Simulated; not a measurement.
Phonon calculation, with input and output: Hf₂N

System: Hf₂N (P4₂/mnm, 6 atoms in the cell).
Method: DFT LDA, scalar-relativistic, plane waves, PAW, no spin polarisation.

The structure derives from a Materials Project entry. It belongs to a series of runs on one base structure; here: phonons at volume × 0.98.

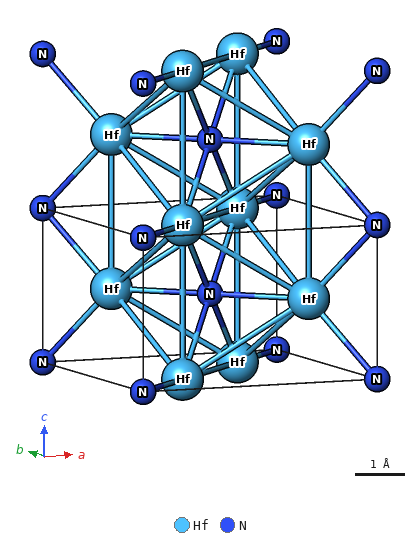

Figure 1. The structure (ball-and-stick view of the cell of the calculation, repeated 1 × 1 × 2, seen slightly off an axis). An atom can appear more than once, as a periodic image.

## The input
```yaml
crystal:
  lattice:
    - [5.2158925882, 0.0, 0.0]
    - [0.0, 5.2158925882, 0.0]
    - [0.0, 0.0, 3.1815373669]
  atoms:
    - { symbol: Hf, position: [0.2949939445, 0.2949939445, 0.0] }
    - { symbol: Hf, position: [0.7050060555, 0.7050060555, 0.0] }
    - { symbol: Hf, position: [0.7949939445, 0.2050060555, 0.5] }
    - { symbol: Hf, position: [0.2050060555, 0.7949939445, 0.5] }
    - { symbol: "N", position: [0.0, 0.0, 0.0] }
    - { symbol: "N", position: [0.5, 0.5, 0.5] }
basis:
  ecutwfc: 420
kpoints:
  mp_grid: { grid: [8, 8, 12] }
hamiltonian:
  xc: lda
scf:
  occupations: { method: fermi_dirac, width: 0.15 }
output:
  eigenvalues: true
phonons:
  method: dfpt
  eigenvectors: true
```

Run on 2 threads of Intel Xeon @ 2.50GHz (Skylake/Cascade Lake), 189 GiB of memory available, shared host.

Run as:
```bash
dft run input.yaml --threads 2 --pin off --max-ram 6144MiB --backend cpu --events-out ev --progress --plain --runs-dir out
```

## Output
```
band count auto-derived: 70 (N_el = 114.0; filled up to band 57; 69 by the electrons, moments and atoms)
zone centre: on kpoints.mp_grid the ground state, and the responses unless they are solved on pairs of k-points, stand on 238 of the mesh's 768 k-points, reduced under 2 symmetry operations, with k and −k counted as one. Each operation leaves every solved displacement unchanged or reverses it
Engine: dft, x86_64-unknown-linux-gnu
Pseudopotentials: kind: paw
Pseudopotential: Hf, paw, valence charge 26, recommended cutoff 420 eV (normal), Hf.paw
Pseudopotential: N, paw, valence charge 5, recommended cutoff 420 eV (normal), N.paw
Functional definition: SPW92
  exchange = slater_x
  correlation = pw_c
Crystal: 6 atoms, lattice volume = 86.555 Å³
Basis set: ecut = 420 eV, 1707 PW (Γ), exchange–correlation on 72×72×48 points (8 copies of the dense FFT grid, shifted against one another)
Bands: 70, of which v1, the nominal top of the filled ones, is band 57 counted from 1 (56 counted from 0)
Symmetry: 16 space group operations
k-points: 238 of 768 (irreducible under 2 space group operations, time reversal used)
Non-local potential: Hf, projectors of the file, l = 0: 3, l = 1: 2, l = 2: 2, l = 3: 3
Non-local potential: N, projectors of the file, l = 0: 2, l = 1: 2, l = 2: 1
PAW form: soft (Blöchl's): semilocal exchange-correlation on the pseudo side does not see the compensation charge
PAW frozen core: Hf, regenerated for the run's functional, and the local potential with it (the file was generated under x = pbe(κ = 0.804, μ = 0.2195149727645171), c = pbe(β = 0.06672455060314922))
PAW frozen core: N, regenerated for the run's functional, and the local potential with it (the file was generated under x = pbe(κ = 0.804, μ = 0.2195149727645171), c = pbe(β = 0.06672455060314922))
PAW one-centre angular grid: Hf, 590 points (default); XC on 64 Gauss nodes
PAW one-centre angular grid: N, 110 points (default); XC on 64 Gauss nodes
Initial density: superposition of atomic densities (neutral atoms: chi_scale 0, normalization atom), corrected by the library's trained network
Initial wavefunctions: pseudopotential atomic-orbital guess
Functional: x = slater, c = lda
SCF iter   1: F=—  HF=-62663.586711 eV  |F-HF|=—  |Δ(HF+E_count)|=         —  Δρ=7.39e-3  dr2=2.07e-2  ethr=1.77e-3  ⟨swp⟩=4.5  Hψ=48923  notcnv=0  defer=103
preconditioner: auto → Kerker (q_TF=auto, 2.856 Å⁻¹)  [metal: Δε(μ)=0.011 eV  Ē_g=18.185 eV  σ=0.150 eV  W_gap=0.02  n_scr=38 (ndim 8)  ℏωp=41.1 eV  f_vac=0.000  D(μ)=2.46/eV (n_scr^D=10)]
SCF iter   2: F=—  HF=-62663.583044 eV  |F-HF|=—  |Δ(HF+E_count)|=   3.67e-3  Δρ=4.48e-3  dr2=8.47e-3  ethr=1.82e-5  ⟨swp⟩=2.0  Hψ=28304  notcnv=0  defer=96
SCF iter   3: F=—  HF=-62663.583275 eV  |F-HF|=—  |Δ(HF+E_count)|=   2.31e-4  Δρ=1.52e-3  dr2=1.58e-3  ethr=7.43e-6  ⟨swp⟩=2.7  Hψ=32730  notcnv=0  defer=96
SCF iter   4: F=—  HF=-62663.581634 eV  |F-HF|=—  |Δ(HF+E_count)|=   1.64e-3  Δρ=4.88e-4  dr2=1.66e-4  ethr=1.39e-6  ⟨swp⟩=2.0  Hψ=29824  notcnv=0  defer=96
SCF iter   5: F=—  HF=-62663.581589 eV  |F-HF|=—  |Δ(HF+E_count)|=   4.55e-5  Δρ=2.07e-4  dr2=2.54e-5  ethr=1.46e-7  ⟨swp⟩=2.0  Hψ=25985  notcnv=0  defer=96
SCF iter   6: F=—  HF=-62663.581575 eV  |F-HF|=—  |Δ(HF+E_count)|=   1.31e-5  Δρ=4.68e-5  dr2=1.74e-6  ethr=2.23e-8  ⟨swp⟩=2.0  Hψ=29825  notcnv=0  defer=96
SCF iter   7: F=—  HF=-62663.581575 eV  |F-HF|=—  |Δ(HF+E_count)|=   1.79e-7  Δρ=1.10e-5  dr2=1.07e-7  ethr=1.53e-9  ⟨swp⟩=2.0  Hψ=29810  notcnv=0  defer=96
SCF iter   8: F=—  HF=-62663.581575 eV  |F-HF|=—  |Δ(HF+E_count)|=   1.40e-8  Δρ=4.45e-6  dr2=1.90e-8  ethr=9.42e-11  ⟨swp⟩=2.0  Hψ=25808  notcnv=0  defer=96
SCF iter   9: F=—  HF=-62663.581575 eV  |F-HF|=—  |Δ(HF+E_count)|=   1.64e-8  Δρ=1.03e-6  dr2=1.33e-9  ethr=1.67e-11  ⟨swp⟩=2.0  Hψ=29752  notcnv=0  defer=96
SCF iter  10: F=—  HF=-62663.581575 eV  |F-HF|=—  |Δ(HF+E_count)|=  2.55e-10  Δρ=3.06e-7  dr2=9.37e-11  ethr=1.17e-12  ⟨swp⟩=2.0  Hψ=29904  notcnv=0  defer=96
SCF iter  11: F=-62663.581575 eV  HF=-62663.581575 eV  |F-HF|=1.46e-11  |Δ(HF+E_count)|=  4.37e-11  Δρ=7.53e-8  dr2=5.26e-12  ethr=1.00e-12  ⟨swp⟩=9.0  Hψ=91769  notcnv=0
SCF 1 converged in 11 iterations: F = -62663.581575 eV  dr2 = 5.26e-12
  greatest PAW one-centre occupation: 0.998 electrons in one spin orbital (limit 2), on the Hf atom at site 3 (counted from 0), in its partial waves of l = 3
```

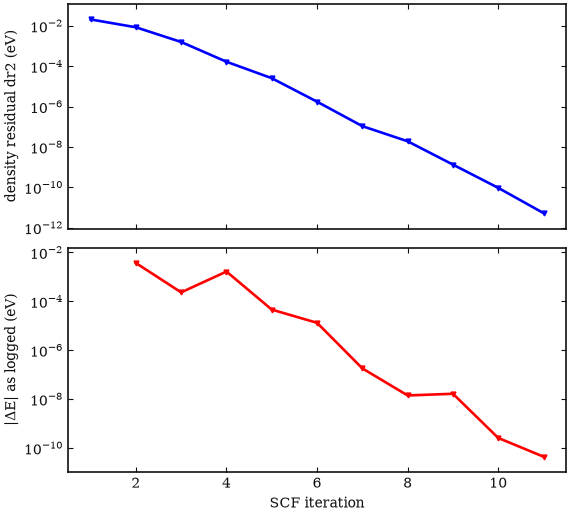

Figure 2. Convergence of the self-consistent field: density residual dr2 and size of the energy change against the SCF iteration. The residual falls at every step.

```
DFPT response loops at Γ: preconditioner auto → Kerker (q_TF=auto, 2.856 Å⁻¹) (partly filled bands, converged f_vac=0.000); β = 1.00, the filter's whole step (`scf.mixing.beta` (0.50) is not read by the response loops under this deck's `scf.mixing.preconditioner`; to damp them name `kerker` or `kerker_dos`, under which they read `scf.mixing.beta`, and type it under 1.00, their step now; both keys bind the ground state too); Broyden in place of MSR1
SCF converged after 11 iterations
Free energy (F): -62663.581575 eV
Harris-Foulkes:  -62663.581575 eV  (|F-HF|=1.46e-11)
Internal energy: -62663.396813 eV  (E = F + TS)
E sigma→0 (E₀):  -62663.489194 eV
Entropy (-TS):   -0.184763 eV (-30.794 meV/atom)
Fermi energy:    22.032474 eV
--- Per-component energies (eV) ---
  E_band       = 513.823557
  E_kinetic    = 1976.330942
  E_local      = -19398.596622  (includes V_loc(G=0)·N_el)
  E_nonlocal   = -4834.812013
  E_hartree    = 9193.659509
  E_xc         = -1316.204379
  E_vxc        = -1227.708857  (∫ρ·V_xc dr)
  E_paw        = -26982.693888  (= ΣΔE_a)
  E_vpaw       = 5611.291007  (= ΣTr[D̂ρ^β])
  E_aug_tail   = 0.000179  (compensation charges beyond the density's cutoff)
  E_ewald      = -21311.069600
  E_core_change = 9.989058  (= ΣΔE_core)
  E_smearing   = -0.184763  (= −TS)
  E_closure    = -0.000000  (closes the sum)
  Σ components = -62663.581575   (vs F -62663.581575, Δ=0.00e0)
--- Band table (eV; the first three rows and the last of 238) ---
  k-point 0: bands = ["-39.4898", "-39.4057", "-39.4057", "-39.3680", "-9.1752", "-8.5686", "-8.4967", "-8.4967", "-8.2313", "-8.0365", "-7.9447", "-7.9447", "-7.7940", "-7.7902", "-7.7902", "-7.7398", "5.7219", "7.7905", "10.5141", "10.5219", "10.5219", "10.5470", "10.5624", "10.5764", "10.5764", "10.5773", "10.5773", "10.5823", "10.5870", "10.5870", "10.5898", "10.5898", "10.5905", "10.6088", "10.6111", "10.6111", "10.6238", "10.6238", "10.6254", "10.6262", "10.6271", "10.6506", "10.6544", "10.6637", "10.6637", "10.7077", "15.0235", "15.0235", "16.2396", "17.1515", "17.4222", "17.4222", "18.5168", "19.7651", "22.1280", "22.7494", "23.0096", "23.1960", "23.1960", "23.6674", "23.7868", "23.7868", "24.8942", "25.4180", "25.4333", "25.4333", "28.4641", "28.4641", "29.0396", "29.0888"]
  k-point 1: bands = ["-39.4863", "-39.4043", "-39.4043", "-39.3686", "-9.1543", "-8.5523", "-8.4818", "-8.4818", "-8.2563", "-8.0514", "-7.9794", "-7.9794", "-7.8389", "-7.7972", "-7.7972", "-7.7512", "5.7875", "7.7788", "10.5176", "10.5258", "10.5258", "10.5500", "10.5616", "10.5690", "10.5690", "10.5788", "10.5788", "10.5828", "10.5847", "10.5847", "10.5925", "10.5955", "10.5955", "10.6088", "10.6088", "10.6130", "10.6233", "10.6256", "10.6256", "10.6270", "10.6303", "10.6478", "10.6536", "10.6606", "10.6606", "10.7043", "15.1583", "15.1583", "16.0270", "17.4100", "17.4270", "17.4270", "18.3705", "19.8971", "22.0154", "22.5029", "22.5241", "22.5241", "23.1782", "23.8585", "24.3941", "24.3941", "25.0307", "25.3747", "25.3747", "25.6631", "28.5515", "28.5515", "28.7780", "29.0010"]
  k-point 2: bands = ["-39.4764", "-39.4004", "-39.4004", "-39.3708", "-9.0942", "-8.5046", "-8.4387", "-8.4387", "-8.3215", "-8.1015", "-8.0713", "-8.0713", "-7.9558", "-7.8209", "-7.8209", "-7.7855", "5.9679", "7.7354", "10.5278", "10.5366", "10.5366", "10.5586", "10.5586", "10.5587", "10.5604", "10.5763", "10.5795", "10.5812", "10.5812", "10.5906", "10.5982", "10.5996", "10.5996", "10.6077", "10.6077", "10.6162", "10.6172", "10.6287", "10.6287", "10.6289", "10.6308", "10.6513", "10.6522", "10.6527", "10.6527", "10.6942", "15.5243", "15.5243", "15.6918", "17.4336", "17.4336", "17.9202", "17.9954", "20.2521", "21.7158", "21.7158", "21.7240", "22.0474", "23.4767", "24.4007", "25.0491", "25.0491", "25.2118", "25.2118", "25.3057", "26.3621", "28.3343", "28.7378", "28.7378", "28.7630"]
  k-point 237: bands = ["-39.4056", "-39.4056", "-39.3864", "-39.3864", "-8.9763", "-8.9763", "-8.6863", "-8.6863", "-8.1029", "-8.1029", "-8.0552", "-8.0552", "-8.0390", "-8.0390", "-7.8819", "-7.8819", "6.9419", "6.9419", "10.5546", "10.5546", "10.5733", "10.5733", "10.5762", "10.5762", "10.5793", "10.5793", "10.5825", "10.5825", "10.5827", "10.5827", "10.5984", "10.5984", "10.6095", "10.6095", "10.6113", "10.6113", "10.6176", "10.6176", "10.6293", "10.6293", "10.6296", "10.6296", "10.6304", "10.6304", "10.6655", "10.6655", "16.2464", "16.2464", "16.4397", "16.4397", "16.9037", "16.9037", "20.2161", "20.2161", "21.0260", "21.0260", "21.6019", "21.6019", "23.4111", "23.4111", "25.1089", "25.1089", "26.8691", "26.8691", "28.0164", "28.0164", "28.6536", "28.6536", "29.1659", "29.1659"]
--- Phonons (Γ-DFPT): 4 representative perturbations + reference, on 238 of 768 k-points (Σ response iterations 16) ---
  k mesh reduced under 2 symmetry operations, with k and −k counted as one. Each operation leaves every solved displacement unchanged or reverses it
  ASR residual: 4.176e-4 → 0.000e0 eV/Å²; symmetrization residual: 1.351e-6 eV/Å²
  ASR residual per site (eV/Å²): 4.18e-4 4.18e-4 4.18e-4 4.18e-4 1.30e-4 1.30e-4
  Γ frequencies (cm⁻¹): 0.00 0.00 0.00 14.84 138.68 138.68 152.57 160.91 163.77 163.77 166.70 223.99 511.18 511.18 581.18 595.17 595.17 603.38
  non-analytic LO–TO correction: not included (Born effective charges unavailable; polar crystals: no LO–TO splitting at Γ)
```

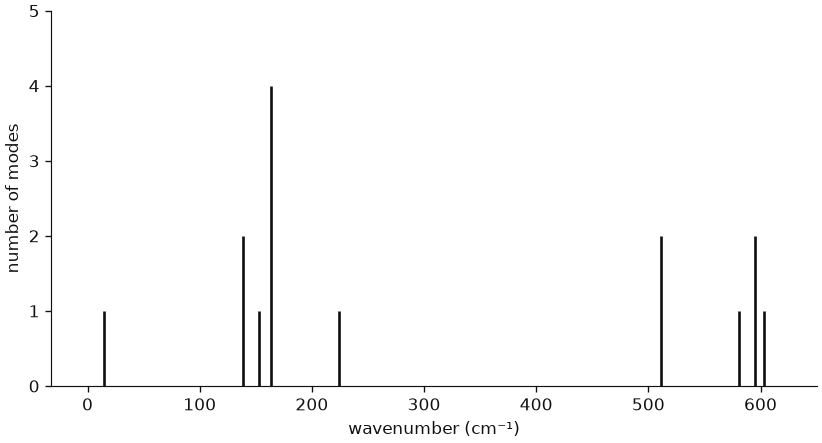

Figure 3. Optical phonons at the zone centre (no LO–TO term); neighbouring modes closer than 3 cm⁻¹ are counted in one stick. 15 modes from 15 to 603 cm⁻¹, none imaginary.

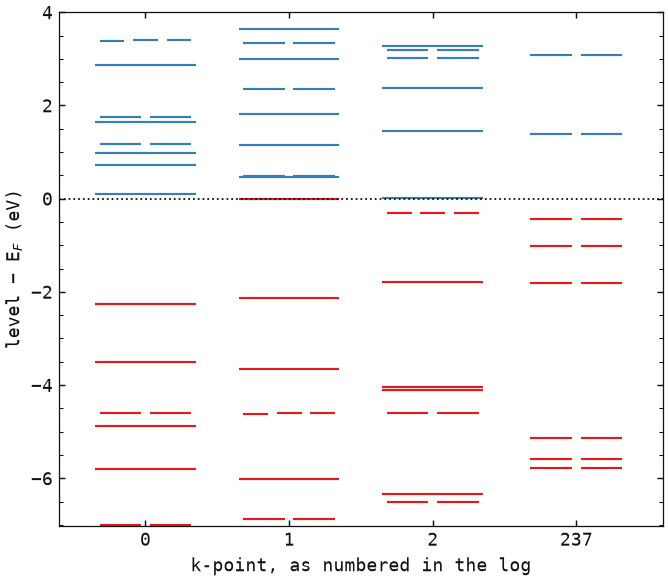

Figure 4. Kohn–Sham levels near the Fermi level (dotted) at the few k-points that the log prints; levels within 0.02 eV of each other stand side by side. The system is metallic on the full mesh.

## Results in brief

| quantity | value |
| --- | --- |
| outcome | converged |
| space group (tolerance 0.01 Å) | P4₂/mnm (136) |
| electrons treated | 114 |
| free energy | −62663.5816 eV |
| Fermi energy | 22.032 eV |
| gap on the k-point mesh | none (metallic) |
| wall time | 17 min (CPU time 32 min) |
| peak memory | 3.8 GiB |

## Notes

Results for this metal are sensitive to the k-point mesh. Spin–orbit coupling is left out, which matters for Hf.
